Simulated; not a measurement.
**Al2O3: 6 runs along one coordinate**

System: Al2O3 (10 atoms in the cell).
Method: DFT LDA, scalar-relativistic, plane waves, PAW, PAW set soft_1, no spin polarisation.

The 6 runs differ only in the geometry, by a strain of the cell at fixed fractional positions. Against run 4, the strain is εzz = η. The structure derives from a Materials Project entry.

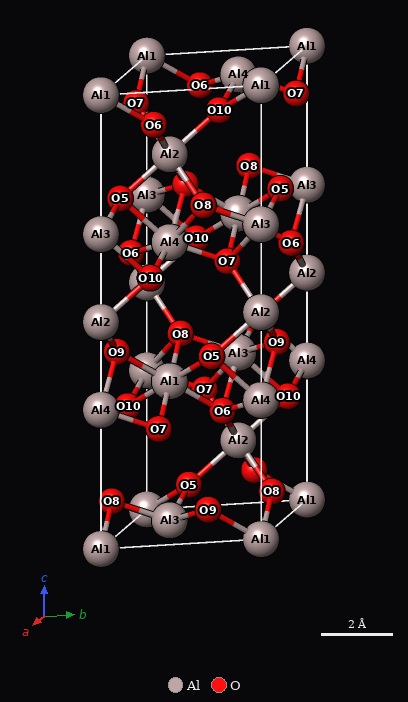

Figure 1. The structure of run 4 (ball-and-stick view of the cell 3 times as large as that of the calculation, set on its symmetry axes, seen slightly off an axis; atoms are numbered from 1 in the order of the input). An atom can appear more than once, as a periodic image.

## Input of run 4
```yaml
crystal:
  lattice:
    - [2.3377, 1.3496717243, 4.4310166748]
    - [-2.3377, 1.3496717243, 4.4310166748]
    - [0.0, -2.6993434485, 4.4310166749]
  atoms:
    - { symbol: Al, position: [0.0, 0.0, 0.0] }
    - { symbol: Al, position: [0.5, 0.5, 0.5] }
    - { symbol: Al, position: [0.6935566717, 0.6935566717, 0.6935566717] }
    - { symbol: Al, position: [0.3064433283, 0.3064433283, 0.3064433283] }
    - { symbol: O, position: [0.3954650873, 0.1087328696, 0.7208154607] }
    - { symbol: O, position: [0.8912671304, 0.2791845393, 0.6045349127] }
    - { symbol: O, position: [0.2791845393, 0.6045349127, 0.8912671304] }
    - { symbol: O, position: [0.7208154607, 0.3954650873, 0.1087328696] }
    - { symbol: O, position: [0.1087328696, 0.7208154607, 0.3954650873] }
    - { symbol: O, position: [0.6045349127, 0.8912671304, 0.2791845393] }
basis:
  ecutwfc: 520.0
kpoints:
  mp_grid: { grid: [6, 6, 6] }
hamiltonian:
  xc: lda
  pseudopotentials: { kind: paw, paw: { folder: soft_1 } }
scf:
  occupations: { method: gaussian, width: 0.05 }
output:
  forces: true
  stress: true
  eigenvalues: true
```

Command:
```bash
dft run input.yaml --threads 2 --pin off --max-ram 4096MiB --backend cpu --events-out ev --progress --plain --runs-dir out
```

Run 5 differs from it as follows:
```diff
-    - [2.3377, 1.3496717243, 4.4310166748]
-    - [-2.3377, 1.3496717243, 4.4310166748]
-    - [0.0, -2.6993434485, 4.4310166749]
+    - [2.3377, 1.3496717243, 4.6082666667]
+    - [-2.3377, 1.3496717243, 4.6082666667]
+    - [0.0, -2.6993434485, 4.6082666667]
```

## Results, with one run withheld

```tsv
run	strain parameter η (%)	free energy per atom, from the lowest run given (meV)	pressure (GPa)	gap on the mesh (eV)
1	−11.9999	252.94	53.34	7.04
2	−8.0000	112.35	36.24	7.07
3	−4.0002	31.26	22.39	7.01
4	0.0000	0.00	11.16	6.65
5	4.0002	?	?	?
6	8.0000	56.79	−5.32	5.39
```

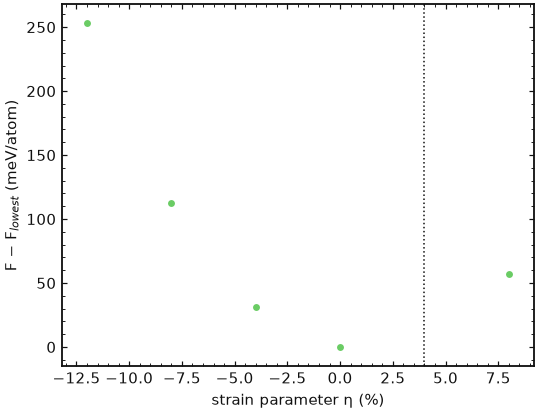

Figure 2. Free energy per atom of the runs given; the dotted line marks run 5.

Estimate the energy of run 5 from the others.

A cubic polynomial in the coordinate, fitted to the 5 runs given, misses them by at most 0.23 meV per atom. With x = η + 3.2000, it reads F = 21.066 − 11.217 x + 1.5286 x² − 0.021638 x³ (meV per atom). At run 5 it gives 11.47 meV per atom, and the run itself gives 10.69. The fit has its minimum at η = 0.8106 %. The fit misses that run by 0.78 meV per atom. The gap on the mesh lies between 5.39 eV (run 6) and 7.07 eV (run 2); run 5 has 6.06 eV. These are gaps of this functional on this mesh, which can miss the band edges; they aren't the measured gap.

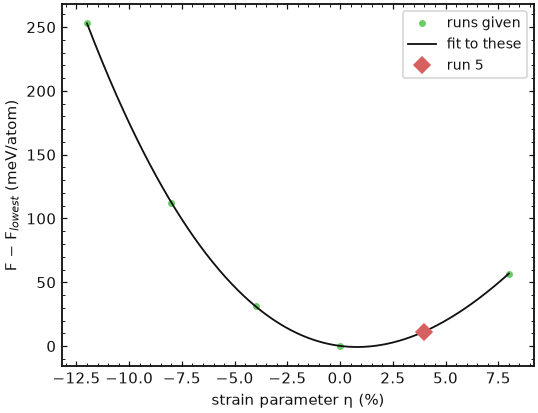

Figure 3. The fit and the withheld run.

## Output, shortened to warnings, some set-up lines, iterations and results (run 5)
```
Warning: [file] the record states the generating functional pbe (its physics header spells it `PBE`), which answers neither for hamiltonian.xc's functional nor for the lda family's — results may be inconsistent (PPs are generated against a specific XC)
Warning: [file] the record states the generating functional pbe (its physics header spells it `PBE`), which answers neither for hamiltonian.xc's functional nor for the lda family's — results may be inconsistent (PPs are generated against a specific XC)
Basis set: ecut = 520 eV, 2321 PW (Γ)
Symmetry: 6 space group operations
k-points: 40 of 216
Initial density: superposition of atomic densities (chi_scale 0.1, normalization cell, long waves kept (reshape's long-wave potential 0.02 eV rms))
[...]
SCF iter   1: F=—  HF=-5402.782589 eV  |F-HF|=—  |Δ(HF+E_count)|=         —  Δρ=1.20e-1  dr2=1.20e1  ethr=3.10e-3  ⟨swp⟩=7.2  Hψ=7013  notcnv=0  defer=5
SCF iter   2: F=—  HF=-5399.208085 eV  |F-HF|=—  |Δ(HF+E_count)|=    3.57e0  Δρ=4.12e-2  dr2=9.25e-1  ethr=3.10e-3  ⟨swp⟩=3.1  Hψ=3165  notcnv=0  defer=134
SCF iter   3: F=—  HF=-5398.917116 eV  |F-HF|=—  |Δ(HF+E_count)|=   2.91e-1  Δρ=1.93e-2  dr2=2.22e-1  ethr=1.93e-3  ⟨swp⟩=2.0  Hψ=1509  notcnv=0  defer=134
SCF iter   4: F=—  HF=-5398.842793 eV  |F-HF|=—  |Δ(HF+E_count)|=   7.43e-2  Δρ=1.81e-3  dr2=2.48e-3  ethr=4.63e-4  ⟨swp⟩=3.1  Hψ=2224  notcnv=0  defer=134
SCF iter   5: F=—  HF=-5398.842965 eV  |F-HF|=—  |Δ(HF+E_count)|=   1.72e-4  Δρ=4.33e-4  dr2=1.38e-4  ethr=5.16e-6  ⟨swp⟩=2.2  Hψ=2154  notcnv=0  defer=94
SCF iter   6: F=—  HF=-5398.842980 eV  |F-HF|=—  |Δ(HF+E_count)|=   1.47e-5  Δρ=9.17e-5  dr2=7.40e-6  ethr=2.87e-7  ⟨swp⟩=2.1  Hψ=1879  notcnv=0  defer=94
SCF iter   7: F=—  HF=-5398.842979 eV  |F-HF|=—  |Δ(HF+E_count)|=   9.36e-7  Δρ=1.46e-5  dr2=1.98e-7  ethr=1.54e-8  ⟨swp⟩=2.1  Hψ=1968  notcnv=0  defer=94
SCF iter   8: F=-5398.842979 eV  HF=-5398.842979 eV  |F-HF|=4.07e-10  |Δ(HF+E_count)|=   2.12e-8  Δρ=1.55e-6  dr2=1.31e-9  ethr=2.08e-10  ⟨swp⟩=11.3  Hψ=6724  notcnv=0
SCF 1 converged in 8 iterations: F = -5398.842979 eV  dr2 = 1.31e-9
SCF converged after 8 iterations
Free energy (F): -5398.842979 eV
Harris-Foulkes:  -5398.842979 eV  (|F-HF|=4.07e-10)
Internal energy: -5398.842979 eV  (E = F + TS)
E sigma→0 (E₀):  -5398.842979 eV
Fermi energy:    10.011875 eV
--- Per-component energies (eV) ---
  E_band       = 24.937434
  E_kinetic    = 1137.458435
  E_local      = -2121.843290  (includes V_loc(G=0)·N_el)
  E_nonlocal   = 368.334126
  E_hartree    = 803.163595
  E_xc         = -584.292064
  E_vxc        = -677.073397  (∫ρ·V_xc dr)
  E_paw        = -2696.792083  (= ΣΔE_a)
  E_vpaw       = -288.267835  (= ΣTr[D̂ρ^β])
  E_aug_tail   = 0.001328  (compensation charges beyond the density's cutoff)
  E_ewald      = -2305.677421
  E_core_change = 0.804395  (= ΣΔE_core)
  E_smearing   = -0.000000  (= −TS)
  E_closure    = -0.000000  (closes the sum)
  Σ components = -5398.842979   (vs F -5398.842979, Δ=0.00e0)
--- Forces (eV/Å), atoms counted from 1 ---
  atom   1  Al     0.00000000     0.00000000    -0.00000000
  atom   2  Al     0.00000000     0.00000000     0.00000000
  atom   3  Al    -0.00000000    -0.00000000    -0.47606007
  atom   4  Al     0.00000000     0.00000000     0.47606007
  atom   5  O      0.01998731    -0.15791791    -0.25380435
  atom   6  O      0.14675458    -0.06164943     0.25380435
  atom   7  O     -0.12676727    -0.09626848     0.25380435
  atom   8  O      0.12676727     0.09626848    -0.25380435
  atom   9  O     -0.14675458     0.06164943    -0.25380435
  atom  10  O     -0.01998731     0.15791791     0.25380435
  max |Σ_I F_I| component: 2.78e-17 eV/Å
--- Stress (GPa, compression-positive) ---
       10.091352      -0.000000       0.000000
        0.000000      10.091352      -0.000000
        0.000000      -0.000000     -14.031935
  P = ⅓ Tr σ = 2.0503 GPa (20.503 kbar)
```

The program warns: the PAW datasets were made with another functional.

Run times: 6 timed runs behind this (LDA single point; inputs of 10 atoms) took 9.2 to 10 s of wall time each (median 9.5 s), on 2 threads of Arm Neoverse N1. The hosts were shared, so the times are rough. The program was a development build.
